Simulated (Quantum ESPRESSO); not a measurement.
# Angle-resolved view of monolayer GeS, part 4 of 7

Wanted: the bands by layer, the work function or ionisation potential, and valence spectra of monolayer GeS.

Quantum ESPRESSO 7.5; DFT, PBEsol, plane waves, ultrasoft GBRV pseudopotentials, scalar-relativistic (the session's first sound run).

So far, gap on the k-mesh (eV): step 3 (relaxation) 1.60; step 4 (self-consistent run) 1.49.

**6. Projected DOS and spectra**

projwfc.x splits the states by atom and shell, which the spectra need, since each shell has its own cross section.

projwfc.in reads:

```
&projwfc
  prefix = 'pes'
  outdir = './tmp'
  filpdos = 'pes'
  ngauss = 0
  degauss = 0.00882
  DeltaE = 0.05
  Emin = -30.93
  Emax = 11.07
/
```

The run is started by

```bash
$ OMP_NUM_THREADS=1 mpirun -n 4 projwfc.x -in projwfc.in > projwfc.out
```

The program printed:

```text
[banner, memory and clock lines left out]
Program PROJWFC v.7.5 starts

          URL

     ./tmp/pes.save/

     IMPORTANT: XC functional enforced from input :
     Exchange-correlation= PBESOL
                           (   1   4  10   8   0   0   0)
     Any further DFT definition will be discarded
     Please, verify this is what you really want

     negative rho (up, down):  6.427E-05 0.000E+00

     Gaussian broadening (read from input): ngauss,degauss=   0    0.008820

     Calling projwave ....
     one sub-group per band group will be used

     linear algebra parallelized on   4 procs

  Problem Sizes
  natomwfc =           26
  nx       =           13
  nbnd     =           28
  nkstot   =           20
  npwx     =         2022
  nkb      =           72

     Atomic states used for projection
     (read from pseudopotential files):

     state #   1: atom   1 (Ge ), wfc  1 (l=2 m= 1)
     state #   2: atom   1 (Ge ), wfc  1 (l=2 m= 2)
     state #   3: atom   1 (Ge ), wfc  1 (l=2 m= 3)
     state #   4: atom   1 (Ge ), wfc  1 (l=2 m= 4)
     state #   5: atom   1 (Ge ), wfc  1 (l=2 m= 5)
     state #   6: atom   1 (Ge ), wfc  2 (l=0 m= 1)
     state #   7: atom   1 (Ge ), wfc  3 (l=1 m= 1)
     state #   8: atom   1 (Ge ), wfc  3 (l=1 m= 2)
     state #   9: atom   1 (Ge ), wfc  3 (l=1 m= 3)
     state #  10: atom   2 (S  ), wfc  1 (l=0 m= 1)
     state #  11: atom   2 (S  ), wfc  2 (l=1 m= 1)
     state #  12: atom   2 (S  ), wfc  2 (l=1 m= 2)
     state #  13: atom   2 (S  ), wfc  2 (l=1 m= 3)
     state #  14: atom   3 (S  ), wfc  1 (l=0 m= 1)
     state #  15: atom   3 (S  ), wfc  2 (l=1 m= 1)
     state #  16: atom   3 (S  ), wfc  2 (l=1 m= 2)
     state #  17: atom   3 (S  ), wfc  2 (l=1 m= 3)
     state #  18: atom   4 (Ge ), wfc  1 (l=2 m= 1)
     state #  19: atom   4 (Ge ), wfc  1 (l=2 m= 2)
     state #  20: atom   4 (Ge ), wfc  1 (l=2 m= 3)
     state #  21: atom   4 (Ge ), wfc  1 (l=2 m= 4)
     state #  22: atom   4 (Ge ), wfc  1 (l=2 m= 5)
     state #  23: atom   4 (Ge ), wfc  2 (l=0 m= 1)
     state #  24: atom   4 (Ge ), wfc  3 (l=1 m= 1)
     state #  25: atom   4 (Ge ), wfc  3 (l=1 m= 2)
     state #  26: atom   4 (Ge ), wfc  3 (l=1 m= 3)

 k =   0.0000000000  0.0000000000  0.0000000000
==== e(   1) =   -25.53139 eV ====
     psi = 0.245*[#   4]+0.245*[#  21]+0.157*[#   1]+0.157*[#  18]+0.098*[#   3]
          +0.098*[#  20]
    |psi|^2 = 1.000
==== e(   2) =   -25.52357 eV ====
     psi = 0.446*[#   5]+0.446*[#  22]+0.054*[#   2]+0.054*[#  19]
    |psi|^2 = 1.000
==== e(   3) =   -25.52283 eV ====
     psi = 0.329*[#   4]+0.329*[#  21]+0.101*[#   1]+0.101*[#  18]+0.070*[#   3]
          +0.070*[#  20]
    |psi|^2 = 1.000
==== e(   4) =   -25.51966 eV ====
     psi = 0.427*[#   5]+0.427*[#  22]+0.073*[#   2]+0.073*[#  19]
    |psi|^2 = 1.000
==== e(   5) =   -25.49813 eV ====
     psi = 0.264*[#   1]+0.264*[#  18]+0.225*[#   4]+0.225*[#  21]+0.010*[#   3]
          +0.010*[#  20]
    |psi|^2 = 1.000
==== e(   6) =   -25.48741 eV ====
     psi = 0.334*[#   1]+0.334*[#  18]+0.147*[#   4]+0.147*[#  21]+0.018*[#   3]
          +0.018*[#  20]
    |psi|^2 = 1.000
==== e(   7) =   -25.47995 eV ====
     psi = 0.427*[#   2]+0.427*[#  19]+0.073*[#   5]+0.073*[#  22]
    |psi|^2 = 1.000
==== e(   8) =   -25.47417 eV ====
     psi = 0.446*[#   2]+0.446*[#  19]+0.054*[#   5]+0.054*[#  22]
    |psi|^2 = 1.000
==== e(   9) =   -25.46964 eV ====
     psi = 0.392*[#   3]+0.392*[#  20]+0.078*[#   1]+0.078*[#  18]+0.030*[#   4]
          +0.030*[#  21]
    |psi|^2 = 1.000
==== e(  10) =   -25.46234 eV ====
     psi = 0.411*[#   3]+0.411*[#  20]+0.064*[#   1]+0.064*[#  18]+0.024*[#   4]
          +0.024*[#  21]
    |psi|^2 = 1.000
==== e(  11) =   -15.63430 eV ====
     psi = 0.309*[#  10]+0.309*[#  14]+0.141*[#   6]+0.141*[#  23]+0.038*[#   7]
          +0.038*[#  24]+0.007*[#  11]+0.007*[#  15]+0.004*[#   9]+0.004*[#  26]
          +0.001*[#  13]+0.001*[#  17]
    |psi|^2 = 0.999
==== e(  12) =   -13.75532 eV ====
     psi = 0.407*[#  10]+0.407*[#  14]+0.040*[#   6]+0.040*[#  23]+0.027*[#   7]
          +0.027*[#  24]+0.019*[#   9]+0.019*[#  26]+0.003*[#  11]+0.003*[#  15]
          +0.002*[#  13]+0.002*[#  17]
    |psi|^2 = 0.998
==== e(  13) =    -8.92545 eV ====
     psi = 0.330*[#   6]+0.330*[#  23]+0.071*[#  11]+0.071*[#  15]+0.053*[#  13]
          +0.053*[#  17]+0.043*[#  10]+0.043*[#  14]
    |psi|^2 = 0.995
==== e(  14) =    -6.29411 eV ====
     psi = 0.176*[#  11]+0.176*[#  15]+0.146*[#   6]+0.146*[#  23]+0.135*[#  10]
          +0.135*[#  14]+0.024*[#   7]+0.024*[#  24]+0.014*[#   9]+0.014*[#  26]
          +0.003*[#  13]+0.003*[#  17]
    |psi|^2 = 0.995
==== e(  15) =    -5.61280 eV ====
     psi = 0.157*[#   6]+0.157*[#  23]+0.124*[#   7]+0.124*[#  24]+0.115*[#  11]
          +0.115*[#  15]+0.075*[#  13]+0.075*[#  17]+0.014*[#  10]+0.014*[#  14]
          +0.009*[#   9]+0.009*[#  26]
    |psi|^2 = 0.988
==== e(  16) =    -5.10803 eV ====
     psi = 0.281*[#  13]+0.281*[#  17]+0.132*[#   9]+0.132*[#  26]+0.049*[#  11]
          +0.049*[#  15]+0.019*[#   7]+0.019*[#  24]+0.013*[#   6]+0.013*[#  23]

    |psi|^2 = 0.991
[...]
psi = 0.361*[#  12]+0.361*[#  16]+0.135*[#   8]+0.135*[#  25]
[...]
psi = 0.320*[#  13]+0.320*[#  17]+0.090*[#   9]+0.090*[#  26]+0.044*[#   6]
          +0.044*[#  23]+0.021*[#  11]+0.021*[#  15]+0.020*[#   7]+0.020*[#  24]

[...]
psi = 0.415*[#  12]+0.415*[#  16]+0.081*[#   8]+0.081*[#  25]
[...]
psi = 0.352*[#  11]+0.352*[#  15]+0.079*[#   6]+0.079*[#  23]+0.043*[#   7]
          +0.043*[#  24]+0.014*[#   9]+0.014*[#  26]+0.004*[#  10]+0.004*[#  14]
          +0.003*[#  13]+0.003*[#  17]
[...]
psi = 0.392*[#   7]+0.392*[#  24]+0.028*[#  10]+0.028*[#  14]+0.018*[#   9]
          +0.018*[#  26]+0.018*[#  11]+0.018*[#  15]+0.013*[#   6]+0.013*[#  23]
          +0.008*[#  13]+0.008*[#  17]
[...]
psi = 0.179*[#   9]+0.179*[#  26]+0.082*[#  13]+0.082*[#  17]+0.012*[#   6]
          +0.012*[#  23]+0.008*[#  10]+0.008*[#  14]+0.002*[#   7]+0.002*[#  24]

[...]
+0.017*[#  14]+0.008*[#   7]+0.008*[#  24]+0.008*[#   6]+0.008*[#  23]

[...]
+0.011*[#  26]+0.003*[#  10]+0.003*[#  14]
[...]
psi = 0.398*[#   8]+0.398*[#  25]+0.082*[#  12]+0.082*[#  16]
[...]
psi = 0.001*[#   7]+0.001*[#  24]+0.001*[#   9]+0.001*[#  26]
[...]
+0.006*[#  14]+0.003*[#   9]+0.003*[#  26]
[...]
psi = 0.353*[#   8]+0.353*[#  25]+0.136*[#  12]+0.136*[#  16]
[...]
psi = 0.413*[#  12]+0.413*[#  16]+0.081*[#   8]+0.081*[#  25]
[...]
psi = 0.390*[#   8]+0.390*[#  25]+0.080*[#  12]+0.080*[#  16]
[...]
psi = 0.390*[#   8]+0.390*[#  25]+0.080*[#  12]+0.080*[#  16]
[...]
k =   0.1250000000  0.0000000000  0.0000000000
[...]
+0.077*[#  20]+0.003*[#   5]+0.003*[#  22]
[...]
psi = 0.447*[#   2]+0.447*[#  19]+0.052*[#   5]+0.052*[#  22]
[...]
+0.004*[#  12]+0.004*[#  16]+0.003*[#   9]+0.003*[#  26]
[...]
+0.002*[#  11]+0.002*[#  15]+0.002*[#  13]+0.002*[#  17]
[...]
+0.006*[#   6]+0.006*[#  23]+0.001*[#   7]+0.001*[#  24]
[...]
+0.002*[#  11]+0.002*[#  15]+0.002*[#   7]+0.002*[#  24]
[...]
+0.004*[#  10]+0.004*[#  14]+0.002*[#   7]+0.002*[#  24]
[...]
psi = 0.002*[#   7]+0.002*[#   8]+0.002*[#  24]+0.002*[#  25]
[...]
k =   0.1250000000  0.1413507475  0.0000000000
[...]
+0.010*[#  20]+0.002*[#   2]+0.002*[#  19]
[...]
+0.018*[#  20]+0.002*[#   2]+0.002*[#  19]
[...]
+0.003*[#  18]+0.001*[#   3]+0.001*[#  20]
[...]
+0.032*[#  21]+0.002*[#   2]+0.002*[#  19]
[...]
+0.027*[#  21]+0.002*[#   2]+0.002*[#  19]
[...]
+0.003*[#  13]+0.003*[#  17]+0.001*[#  11]+0.001*[#  15]
[...]
+0.004*[#   7]+0.004*[#  24]+0.002*[#   9]+0.002*[#  26]
[...]
+0.015*[#   9]+0.015*[#  26]+0.013*[#   7]+0.013*[#  24]
[...]
+0.005*[#   7]+0.005*[#  24]+0.001*[#   6]+0.001*[#  23]
[...]
+0.009*[#   7]+0.009*[#  24]+0.007*[#  13]+0.007*[#  17]
[...]
+0.015*[#  10]+0.015*[#  14]+0.003*[#   7]+0.003*[#  24]
[...]
+0.002*[#   6]+0.002*[#  23]+0.002*[#  10]+0.002*[#  14]
[...]
+0.004*[#   8]+0.004*[#  25]+0.004*[#  13]+0.004*[#  17]
[...]
+0.002*[#   8]+0.002*[#  24]+0.002*[#  25]
[...]
k =   0.1250000000  0.2827014951  0.0000000000
[...]
+0.013*[#  20]+0.005*[#   2]+0.005*[#  19]
[...]
+0.018*[#  20]+0.005*[#   2]+0.005*[#  19]
[...]
+0.008*[#  18]+0.002*[#   3]+0.002*[#  20]
[...]
+0.009*[#  18]+0.002*[#   3]+0.002*[#  20]
[...]
+0.030*[#  21]+0.005*[#   2]+0.005*[#  19]
[...]
+0.005*[#   8]+0.005*[#  25]+0.001*[#  11]+0.001*[#  15]
[...]
+0.015*[#  10]+0.015*[#  14]+0.012*[#   9]+0.012*[#  26]
[...]
+0.012*[#  13]+0.012*[#  17]+0.009*[#   7]+0.009*[#  24]
[...]
psi = 0.006*[#  11]+0.006*[#  15]+0.004*[#   7]+0.004*[#  24]
[...]
k =   0.1250000000 -0.4240522426  0.0000000000
[...]
k =   0.2500000000  0.0000000000  0.0000000000
[...]
k =   0.2500000000  0.1413507475  0.0000000000
[...]
k =   0.2500000000  0.2827014951  0.0000000000
[...]
psi = 0.003*[#  11]+0.003*[#  15]+0.002*[#   7]+0.002*[#  24]
[...]
k =   0.2500000000 -0.4240522426  0.0000000000
[...]
k =   0.3750000000  0.0000000000  0.0000000000
[...]
psi = 0.002*[#  11]+0.002*[#  15]+0.001*[#   8]+0.001*[#  25]
[...]
k =   0.3750000000  0.1413507475  0.0000000000
[...]
+0.001*[#  11]+0.001*[#  15]
[...]
k =   0.3750000000  0.2827014951  0.0000000000
[...]
+0.001*[#   6]+0.001*[#  23]
[...]
k =   0.3750000000 -0.4240522426  0.0000000000
[...]
+0.003*[#  16]
[...]
+0.003*[#  16]
[...]
+0.002*[#  14]
[...]
+0.002*[#  14]
[...]
+0.004*[#  14]
[...]
+0.004*[#  14]
[...]
+0.008*[#   6]+0.008*[#  23]
[...]
+0.008*[#   6]+0.008*[#  23]
[...]
k =  -0.5000000000  0.0000000000  0.0000000000
[...]
+0.009*[#  20]+0.009*[#   2]+0.009*[#  19]
[...]
+0.009*[#  20]+0.009*[#   2]+0.009*[#  19]
[...]
+0.011*[#  18]+0.003*[#   3]+0.003*[#  20]
[...]
+0.011*[#  18]+0.003*[#   3]+0.003*[#  20]
[...]
+0.052*[#  21]+0.001*[#   5]+0.001*[#  22]
[...]
+0.052*[#  21]+0.001*[#   5]+0.001*[#  22]
[...]
+0.004*[#  11]+0.004*[#  15]
[...]
+0.004*[#  11]+0.004*[#  15]
[...]
+0.014*[#   9]+0.014*[#  26]+0.005*[#  10]+0.005*[#  14]
[...]
+0.014*[#   9]+0.014*[#  26]+0.005*[#  10]+0.005*[#  14]
[...]
+0.008*[#   7]+0.008*[#  24]+0.007*[#   8]+0.007*[#  25]
[...]
+0.008*[#   7]+0.008*[#  24]+0.007*[#   8]+0.007*[#  25]
[...]
+0.007*[#  17]
[...]
+0.018*[#   8]+0.018*[#  25]+0.008*[#  10]+0.008*[#  14]+0.007*[#  13]
          +0.007*[#  17]
[...]
+0.057*[#  16]+0.039*[#  13]+0.039*[#  17]+0.014*[#   6]+0.014*[#  23]
          +0.005*[#   7]+0.005*[#  24]+0.003*[#   9]+0.003*[#  26]
[...]
psi = 0.287*[#   8]+0.287*[#  25]+0.067*[#  10]+0.067*[#  14]+0.057*[#  12]
          +0.057*[#  16]+0.039*[#  13]+0.039*[#  17]+0.014*[#   6]+0.014*[#  23]
          +0.005*[#   7]+0.005*[#  24]+0.003*[#   9]+0.003*[#  26]
    |psi|^2 = 0.946
==== e(  23) =     1.21704 eV ====
     psi = 0.314*[#   9]+0.314*[#  26]+0.077*[#  12]+0.077*[#  16]+0.029*[#  13]
          +0.029*[#  17]+0.013*[#   6]+0.013*[#  23]+0.010*[#   7]+0.010*[#  24]
          +0.003*[#   8]+0.003*[#  25]
    |psi|^2 = 0.896
==== e(  24) =     1.21704 eV ====
     psi = 0.314*[#   9]+0.314*[#  26]+0.077*[#  12]+0.077*[#  16]+0.029*[#  13]
          +0.029*[#  17]+0.013*[#   6]+0.013*[#  23]+0.010*[#   7]+0.010*[#  24]
          +0.003*[#   8]+0.003*[#  25]
    |psi|^2 = 0.896
==== e(  25) =     2.47953 eV ====
     psi = 0.274*[#   7]+0.274*[#  24]+0.113*[#  11]+0.113*[#  15]+0.023*[#   9]
          +0.023*[#  26]+0.012*[#   6]+0.012*[#  23]+0.012*[#   8]+0.012*[#  25]
          +0.011*[#  13]+0.011*[#  17]+0.007*[#  10]+0.007*[#  14]
    |psi|^2 = 0.908
==== e(  26) =     2.47953 eV ====
     psi = 0.274*[#   7]+0.274*[#  24]+0.113*[#  11]+0.113*[#  15]+0.023*[#   9]
          +0.023*[#  26]+0.012*[#   6]+0.012*[#  23]+0.012*[#   8]+0.012*[#  25]
          +0.011*[#  13]+0.011*[#  17]+0.007*[#  10]+0.007*[#  14]
    |psi|^2 = 0.908
==== e(  27) =     5.57661 eV ====
     psi = 0.007*[#   8]+0.007*[#  25]+0.002*[#   6]+0.002*[#  23]+0.002*[#   7]
          +0.002*[#  24]+0.002*[#  11]+0.002*[#  15]
    |psi|^2 = 0.032
==== e(  28) =     5.57662 eV ====
     psi = 0.007*[#   8]+0.007*[#  25]+0.002*[#   6]+0.002*[#  23]+0.002*[#   7]
          +0.002*[#  24]+0.002*[#  11]+0.002*[#  15]
    |psi|^2 = 0.032

 k =  -0.5000000000  0.1413507475  0.0000000000
==== e(   1) =   -25.53172 eV ====
     psi = 0.436*[#   5]+0.436*[#  22]+0.039*[#   2]+0.039*[#  19]+0.011*[#   1]
          +0.011*[#  18]+0.010*[#   3]+0.010*[#  20]+0.004*[#   4]+0.004*[#  21]

    |psi|^2 = 1.000
==== e(   2) =   -25.53172 eV ====
     psi = 0.436*[#   5]+0.436*[#  22]+0.039*[#   2]+0.03
```

Elapsed: 1.5 s, on 4 MPI ranks of Intel Xeon Platinum 8375C at 2.90GHz (Ice Lake), shared host; 5.5 s of CPU time.

Numbers from this step:

- gap from the DOS mesh: 1.49 eV
- share of occupied states in no projected shell: 0.0039 of the occupied states in the window

The DOS has structure finer than the step of the table below, so its rows give means over 2.5 eV, whole bins alone (the curve runs from -24.5 to 5.19 eV). Peaks (eV: height): total -24.11: 83.0; S 3p -3.81: 2.66, -2.61: 3.56, -2.11: 2.57, -0.51: 2.01; Ge 4p 2.79: 2.76, 3.59: 2.97, 4.19: 2.41, 4.79: 2.53; Ge 4s -8.01: 2.52, -6.91: 0.783, -1.01: 0.881, -0.51: 0.712; S 3s -13.71: 1.06, -13.21: 1.32, -12.41: 3.62.

DOS against E, zero at the valence-band maximum; means over each step; values in states/eV/cell:

```csv
E (eV),total,S 3p,Ge 4p,Ge 4s,S 3s,Ge 3d
-17.5,0,0,0,0,0,0
-15.0,0.210,0.00588,0.0286,0.0479,0.127,0
-12.5,1.39,0.0252,0.217,0.116,1.03,0.00212
-10.0,0,0,0,0,0,0
-7.5,1.41,0.444,0.0491,0.782,0.123,3.7e-4
-5.0,1.16,0.627,0.319,0.141,0.0600,5.0e-4
-2.5,2.61,1.79,0.621,0.127,0.0346,0.00131
0.0,1.23,0.638,0.309,0.250,0.0148,2.4e-4
2.5,2.44,0.448,1.57,0.0667,0.138,2.3e-4
```

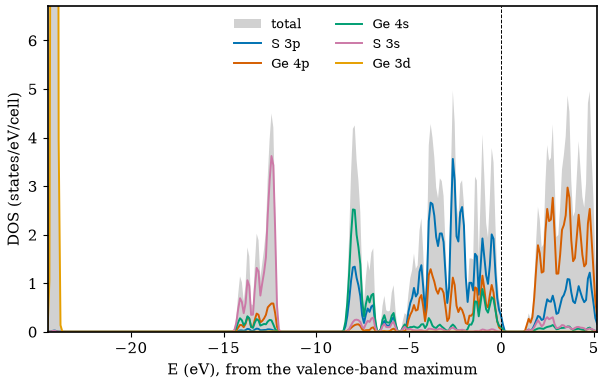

DOS against E. The peaks of deep states run off the scale.

Simulated valence spectra by photon energy, shown to 13 eV, since a deeper line would dwarf them at some energies; the 100 % can be that line's tail at the edge; this run's widths, added to any smearing of the DOS itself: Gaussian 0.2 eV, Lorentzian 0.2 eV plus 0.05 an eV of depth. Intensity against binding energy, zero at the valence-band maximum; values in % of the maximum within 13 eV:

```csv
binding energy (eV),21.2 eV,150 eV,600 eV,1486.7 eV,5950 eV
-1,2.33,4.98,4.84,2.97,1.83
0,20.8,24.7,25.0,18.9,15.1
1,71.5,73.9,81.9,68.1,58.4
2,74.1,76.7,68.6,43.2,20.8
3,73.6,72.8,69.3,46.4,24.2
4,70.1,69.0,69.1,49.3,29.7
5,24.6,29.7,31.7,24.4,18.1
6,9.94,22.5,27.2,24.9,25.9
7,15.3,35.3,44.8,44.1,50.4
8,26.5,56.8,74.7,77.6,96.0
9,3.71,14.7,16.7,13.7,13.9
10,1.28,12.2,13.2,9.23,7.20
11,0.717,16.0,18.4,14.1,10.9
12,-,43.6,60.8,58.5,50.9
```

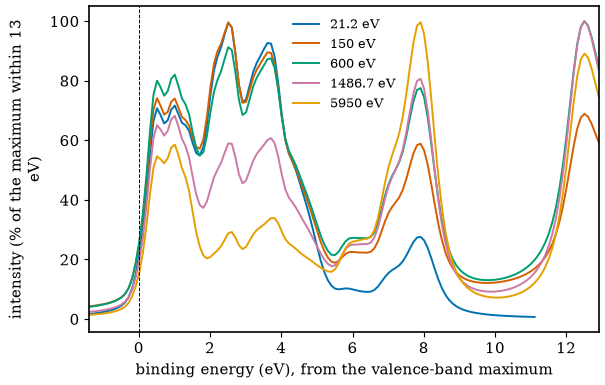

Intensity against binding energy.

Maxima picked by a test of local sharpness, so broad peaks and shoulders can be missing; peaks within 0.45 eV of a curve's cut are left out. Valence peaks, by row:

```csv
photon energy (eV),binding energy (eV),height (% of the maximum within 13 eV),main shell,its share (%)
21.2,7.886,27.7,S 3p,92.1
21.2,3.636,92.98,S 3p,76.6
21.2,2.536,100,S 3p,82.9
21.2,0.9856,71.89,S 3p,73.17
21.2,0.5356,70.8,S 3p,75.63
150,12.54,68.88,S 3s,73.56
150,7.886,59.06,S 3p,45.75
150,3.636,89.81,S 3p,83.95
150,2.536,100,S 3p,87.75
150,0.9856,74.32,S 3p,74.91
150,0.4856,74.19,S 3p,76.74
600,12.54,100,S 3s,77.59
600,7.886,77.81,Ge 4s,52.46
600,3.686,87.79,S 3p,66.29
600,2.536,91.84,S 3p,73.94
600,0.9856,82.38,S 3p,52.3
600,0.5356,80.12,S 3p,54.74
1487,12.49,100,S 3s,83.21
1487,7.886,80.97,Ge 4s,70.04
1487,3.686,60.78,S 3p,49.43
1487,2.536,59.46,S 3p,58.96
1487,0.9856,68.55,Ge 4s,38.08
1487,0.5356,65.25,Ge 4s,36.75
5950,12.54,89.15,S 3s,84.28
5950,7.886,100,Ge 4s,87.12
5950,3.786,34.06,Ge 4p,36.08
5950,2.586,29.41,Ge 4p,33.48
5950,0.9856,58.92,Ge 4s,68.05
5950,0.5356,54.83,Ge 4s,67.19
```

[end of part 4 of 7]

[Logs are printed without paths, hosts, clocks, repeated set-up lines and the standing remarks that a program may print on its own settings, such as how far it seeks lower states.]

[Hosts, paths, dates, database ids (printed as entryN), source tags and the programs' standing remarks are cut or masked in the printed files.]

[Maps of the electrostatic potential energy from the unnamed code leave out the sawtooth potential of an applied field or a dipole correction, so their vacuum need not be flat; work functions include it.]
